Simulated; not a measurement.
## Si: single-point calculation

The run: single-point calculation of Si (P1, 4 atoms in the cell). Method and program: DFT LDA, scalar-relativistic, plane waves, PAW, no spin polarisation.

The structure derives from a Materials Project entry. It belongs to a series of runs on one base structure; here: atom 1 (Si) moved by (-0.300, -0.300) A along x and z. Figures and captions count atoms from 1; the log counts them from 0 in places.

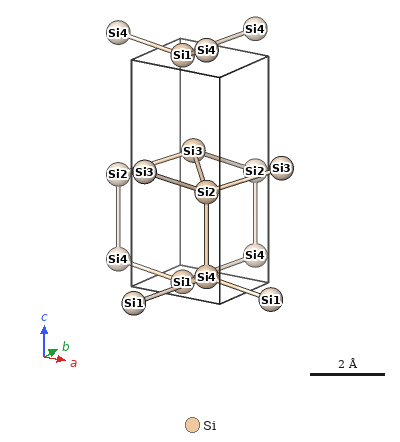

Figure 1. The structure (ball-and-stick view of the cell of the calculation, set on other vectors, seen slightly off an axis; neighbours outside the cell are drawn fainter; atoms are numbered from 1 in the order of the input). An atom can appear more than once, as a periodic image.

## Input
```yaml
crystal:
  lattice:
    - [3.8019755419, 0.0, 0.0]
    - [-1.900987771, 3.2926074038, 0.0]
    - [0.0, 0.0, 6.2891200223]
  atoms:
    - { symbol: Si, position: [0.2544269867, 0.6666666667, 0.015331862] }
    - { symbol: Si, position: [0.6666666667, 0.3333333333, 0.5630332891] }
    - { symbol: Si, position: [0.3333333333, 0.6666666667, 0.4369667109] }
    - { symbol: Si, position: [0.6666666667, 0.3333333333, 0.9369667109] }
basis:
  ecutwfc: 420
kpoints:
  mp_grid: { grid: [12, 12, 6] }
hamiltonian:
  xc: lda
scf:
  occupations: { method: gaussian, width: 0.03 }
output:
  forces: true
  stress: true
  eigenvalues: true
  write_density: true
  write_potential: true
  elf: true
  volumetric_format: npy
```

Machine: 2 threads of Arm Neoverse V1, 24 GiB of memory available, shared host.

Run as:
```bash
dft run input.yaml --threads 2 --pin off --max-ram 5120MiB --backend cpu --events-out ev --progress --plain --runs-dir out
```

## Output
```
Engine: dft, aarch64-unknown-linux-gnu
Pseudopotentials: kind: paw
Pseudopotential: Si, paw, valence charge 4, recommended cutoff 420 eV (normal), Si.paw
Functional definition: SPW92
  exchange = slater_x
  correlation = pw_c
Crystal: 4 atoms, lattice volume = 78.730 Å³
Basis set: ecut = 420 eV, 1521 PW (Γ)
Bands: 12, of which v1, the nominal top of the filled ones, is band 8 counted from 1 (7 counted from 0)
Symmetry: 1 space group operations
Space group: P1 (ITA 1), of the structure as read, at distance tolerance 4.3e-5 Å
k-points: 436 of 864 (time reversal used)
Non-local potential: Si, projectors of the file, l = 0: 2, l = 1: 2, l = 2: 2
PAW form: soft (Blöchl's): semilocal exchange-correlation on the pseudo side does not see the compensation charge
PAW frozen core: Si, regenerated for the run's functional, and the local potential with it (the file was generated under x = pbe(κ = 0.804, μ = 0.2195149727645171), c = pbe(β = 0.06672455060314922))
PAW one-centre angular grid: Si, 110 points (default); XC on 64 Gauss nodes
Initial density: superposition of atomic densities (neutral atoms: chi_scale 0, normalization atom), corrected by the library's trained network
Initial wavefunctions: pseudopotential atomic-orbital guess
Functional: x = slater, c = lda
SCF iter   1: F=—  HF=-2433.219986 eV  |F-HF|=—  |Δ(HF+E_count)|=         —  Δρ=4.01e-3  dr2=1.27e-2  ethr=1.77e-3  ⟨swp⟩=6.7  Hψ=40694  notcnv=0
preconditioner: auto → Kerker (q_TF=auto, 2.092 Å⁻¹)  [metal: Δε(μ)=0.015 eV  Ē_g=7.762 eV  σ=0.030 eV  W_gap=0.28  n_scr=10 (ndim 8)  ℏωp=16.7 eV  f_vac=0.000  D(μ)=0.49/eV (n_scr^D=2)]
SCF iter   2: F=—  HF=-2433.217985 eV  |F-HF|=—  |Δ(HF+E_count)|=   2.00e-3  Δρ=2.36e-3  dr2=4.78e-3  ethr=7.91e-5  ⟨swp⟩=1.3  Hψ=8966  notcnv=0  defer=3
SCF iter   3: F=—  HF=-2433.216666 eV  |F-HF|=—  |Δ(HF+E_count)|=   1.32e-3  Δρ=2.53e-4  dr2=2.01e-4  ethr=2.99e-5  ⟨swp⟩=2.1  Hψ=8583  notcnv=0  defer=3
SCF iter   4: F=—  HF=-2433.216622 eV  |F-HF|=—  |Δ(HF+E_count)|=   4.41e-5  Δρ=1.01e-4  dr2=3.15e-5  ethr=1.25e-6  ⟨swp⟩=1.9  Hψ=6989  notcnv=0  defer=3
SCF iter   5: F=—  HF=-2433.216613 eV  |F-HF|=—  |Δ(HF+E_count)|=   9.57e-6  Δρ=2.59e-5  dr2=1.34e-6  ethr=1.97e-7  ⟨swp⟩=2.7  Hψ=7761  notcnv=0  defer=3
SCF iter   6: F=-2433.216612 eV  HF=-2433.216613 eV  |F-HF|=9.02e-9  |Δ(HF+E_count)|=   2.77e-7  Δρ=5.38e-6  dr2=3.69e-8  ethr=6.25e-10  ⟨swp⟩=8.1  Hψ=41978  notcnv=0
SCF 1 converged in 6 iterations: F = -2433.216612 eV  dr2 = 3.69e-8
  greatest PAW one-centre occupation: 0.657 electrons in one spin orbital (limit 2), on the Si atom at site 0 (counted from 0), in its partial waves of l = 0
SCF converged after 6 iterations
Free energy (F): -2433.216612 eV
Harris-Foulkes:  -2433.216613 eV  (|F-HF|=9.02e-9)
Internal energy: -2433.216432 eV  (E = F + TS)
E sigma→0 (E₀):  -2433.216522 eV
Entropy (-TS):   -0.000181 eV (-0.045 meV/atom)
Fermi energy:    6.399149 eV
--- Per-component energies (eV) ---
  E_band       = 16.682245
  E_kinetic    = 164.108440
  E_local      = -119.955333  (includes V_loc(G=0)·N_el)
  E_nonlocal   = 109.916868
  E_hartree    = 31.954037
  E_xc         = -220.143027
  E_vxc        = -189.594300  (∫ρ·V_xc dr)
  E_paw        = -1944.835071  (= ΣΔE_a)
  E_vpaw       = -11.701147  (= ΣTr[D̂ρ^β])
  E_aug_tail   = 0.000022  (compensation charges beyond the density's cutoff)
  E_ewald      = -454.599691
  E_core_change = 0.337323  (= ΣΔE_core)
  E_smearing   = -0.000181  (= −TS)
  E_closure    = -0.000000  (closes the sum)
  Σ components = -2433.216612   (vs F -2433.216612, Δ=0.00e0)
--- Forces (eV/Å), atoms counted from 1 ---
  atom   1  Si     5.74027915     1.95177290     3.39492181
  atom   2  Si     0.04488175     0.02580380    -0.42544851
  atom   3  Si    -0.25517674    -0.01486697    -1.16266617
  atom   4  Si    -5.52998109    -1.96269838    -1.80680886
  max |Σ_I F_I| component: 1.13e-5 eV/Å
--- Stress (GPa, compression-positive) ---
        8.955746       9.954586       3.477197
        9.954586       6.907711       1.678234
        3.477197       1.678234      -3.212083
  P = ⅓ Tr σ = 4.2171 GPa (42.171 kbar)
--- Band table (eV; the first three rows and the last of 436) ---
  k-point 0: bands = ["-6.1001", "-3.7999", "-0.3732", "3.7276", "5.2796", "6.0252", "6.6254", "6.7723", "7.3970", "7.6099", "8.3696", "8.9867"]
  k-point 1: bands = ["-6.0287", "-4.0410", "0.0530", "3.7463", "5.3292", "5.7081", "6.0086", "6.6244", "7.2071", "7.6657", "8.8676", "9.1068"]
  k-point 2: bands = ["-5.8427", "-4.4988", "1.0753", "3.7160", "4.2422", "5.5047", "5.8185", "6.3438", "7.3277", "7.7856", "8.6798", "9.3321"]
  k-point 435: bands = ["-3.9465", "-2.5556", "-0.8764", "-0.3075", "2.8551", "3.7499", "4.2266", "4.6691", "6.4385", "7.5480", "7.6789", "8.4823"]
```

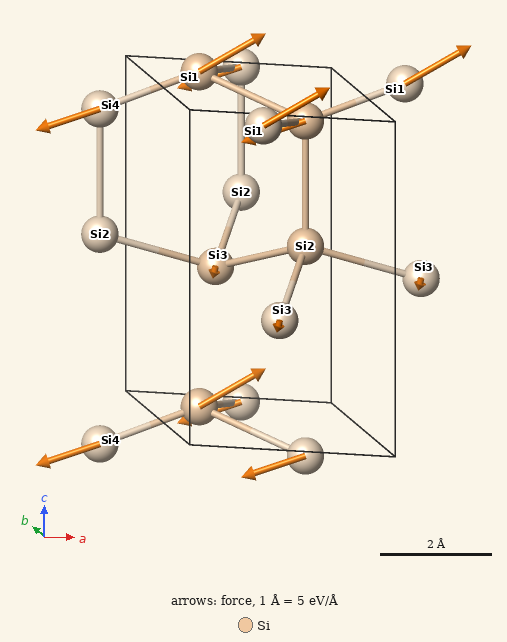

Figure 2. Forces on the atoms as orange arrows (ball-and-stick view of the cell of the calculation, seen slightly off an axis; neighbours outside the cell are drawn fainter; atoms are numbered from 1 in the order of the input); the smallest are left out. The largest act on Si1 (6.95 eV/Å); Si4 (6.14 eV/Å). The geometry is not a stationary point of this energy.

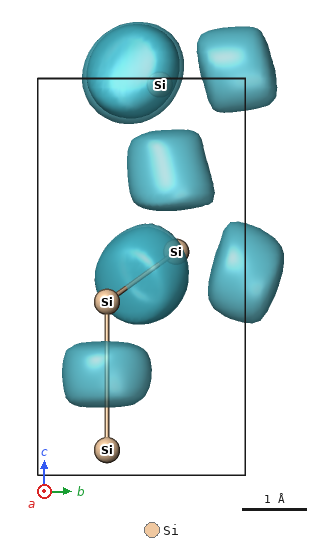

Figure 3. Isosurface of the electron localisation function at 0.75 (cyan), seen along the a axis. Core shells and regions of very low density are left out. Sticks mark near contacts. The outline is the cell set on symmetry axes. Si–Si (2.27 Å): the ELF peaks at about 0.95 between the atoms, which marks a shared electron pair. The fields are those of the smooth PAW valence density.

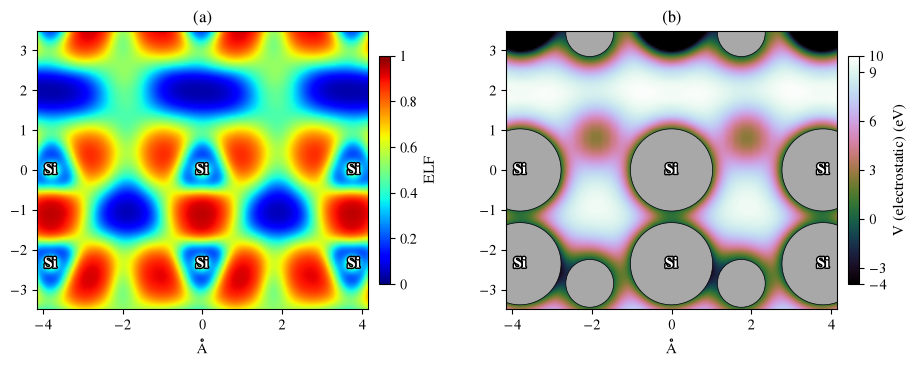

Figure 4. (a) ELF; (b) electrostatic potential energy of an electron on the (010) plane of the conventional cell. Grey discs, where drawn, cover atomic cores. The section cuts through Si sites. Outside the cores the potential energy rises away from the atoms and is highest about 2.1 Å from the nearest atoms; outside the discs it spans about 13 eV, and its zero is arbitrary.

## Results in brief

- outcome: converged
- space group (tolerance 0.01 Å): P1 (1)
- electrons treated: 16
- free energy: −2433.2166 eV
- Fermi energy: 6.399 eV
- gap on the k-point mesh: none (metallic)
- pressure: 4.22 GPa
- largest force (length of the vector): 6.949 eV/Å
- wall time: 31 s (CPU time 62 s)
- peak memory: 0.71 GiB
